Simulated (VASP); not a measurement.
# Bands of WP₂ along high-symmetry lines, by element

WP₂ in the orthorhombic space group Cmc2₁, a = 3.179 Å, b = 11.159 Å and c = 4.977 Å. An r²SCAN calculation by VASP (9 × 9 × 6 k-points). The size of the dots shows how much of each state lies on each element, as shares of the weight projected on atoms.

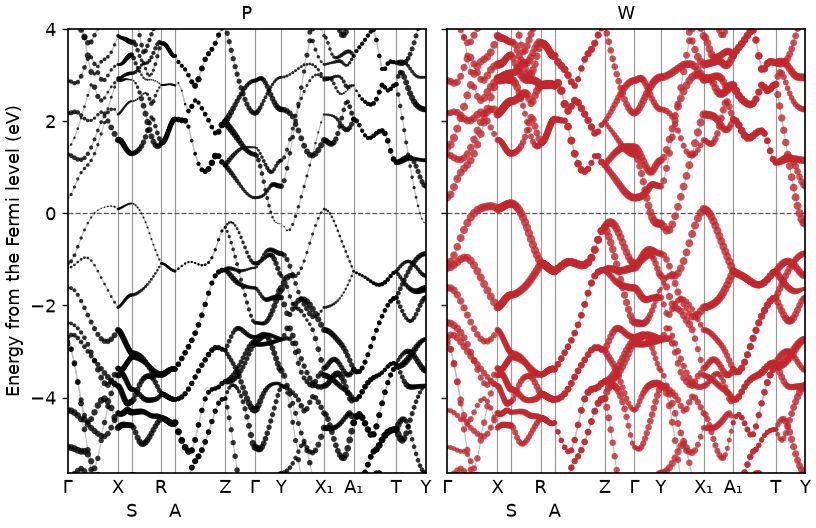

Within 0.3 eV of the Fermi level the states on these lines have 93 % of their weight on W and 7 % on P. No spin–orbit coupling is included, which for W changes the bands noticeably.

Cost of the run (VASP, SCF and bands, r2SCAN, P2W, 6 atoms, k-mesh 9×9×6, cutoff 400 eV): 9 min of wall time on 4 MPI ranks of AMD EPYC 7R13 (Zen 3), shared host.
